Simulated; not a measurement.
# Capture of a hole: V_Al in Al₂O₃

An Al vacancy (V_Al) in Al₂O₃ (R3̄c), in a supercell of 80 atoms. It takes up a hole and goes from charge −1 to 0, without light: the energy goes into the lattice (PBE curves).

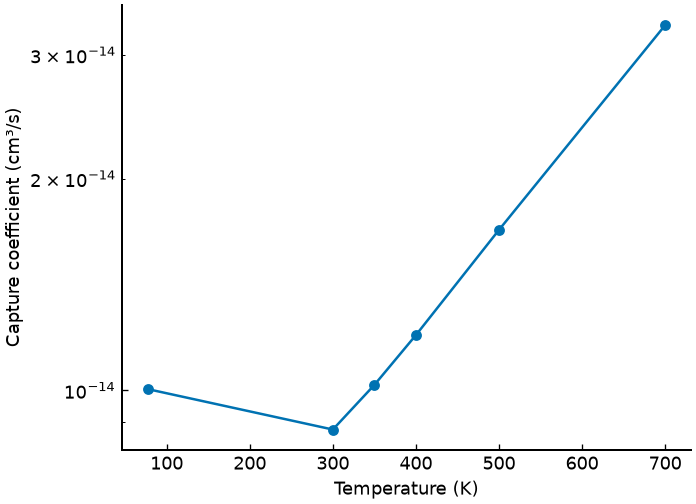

At 300 K the coefficient is 8.8 × 10⁻¹⁵ cm³/s. With 1 × 10¹⁷ such defects per cm³ a free hole would last about 0.0011 s if nothing else caught it; capture with light isn't counted. From 77 to 700 K it changes by a factor of 3.3, upwards, as is usual for capture by vibrations. Only one effective coordinate of the defect is counted, no long-range polar vibration of the host. In PBE each capture sets 0.62 eV free, which goes into vibrations; as the gap is too small there, the true figure may well be larger. Such rates depend exponentially on the curves, so errors of a power of ten or more are common, and a semilocal functional misplaces the level.

Values given without a source come from calculations.

Measured cost of this study's runs, whether or not they are used above, all on 4 threads of Arm Neoverse V2, shared host:

| run | level | formula | atoms | charge | k-mesh | cutoff | runs | wall time |
| --- | --- | --- | --- | --- | --- | --- | --- | --- |
| relaxation of atoms | PBE | Al31O48 | 79 | -1 | 1×1×1 | 420 eV | 1 | 36 s |
| relaxation of atoms | PBE, spin-polarised | Al31O48 | 79 | -1 to 0 | 1×1×1 | 420 eV | 3 | 88 s to 2.1 min each |
| relaxation of atoms | PBE | Al2O3 | 10 | 0 | 2×2×2 | 420 eV | 1 | 0.96 s |
| SCF, from a saved state | PBE | Al31O48 | 79 | -1 | 1×1×1 | 420 eV | 1 | 3.6 s |
| SCF, from a saved state | PBE, spin-polarised | Al31O48 | 79 | -1 to 0 | 1×1×1 | 420 eV to 820 eV | 16 | 6.2 to 54 s each |
| SCF and fields at the nuclei, from a saved state | PBE, spin-polarised | Al31O48 | 79 | -1 to 0 | 1×1×1 | 420 eV | 3 | 13 to 15 s each |
| SCF and bands | PBE | Al2O3 | 10 | 0 | 2×2×2 to 7×7×7 | 420 eV | 2 | 2.1 to 3.3 s each |
| SCF | PBE, spin-polarised | Al31O48 | 79 | 0 | 1×1×1 | 820 eV | 1 | 60 s |
| SCF and states at listed k-points, from a saved state | PBE | Al2O3 | 10 | 0 | 7×7×7 | 420 eV | 1 | 1.1 s |
| capture-carriers (post-processing) | PBE | Al31O48 | 79 | 0 | – | – | 1 | 0.19 s |

Each time is that of one step. Some steps read the files of earlier runs, which need not all be listed here.
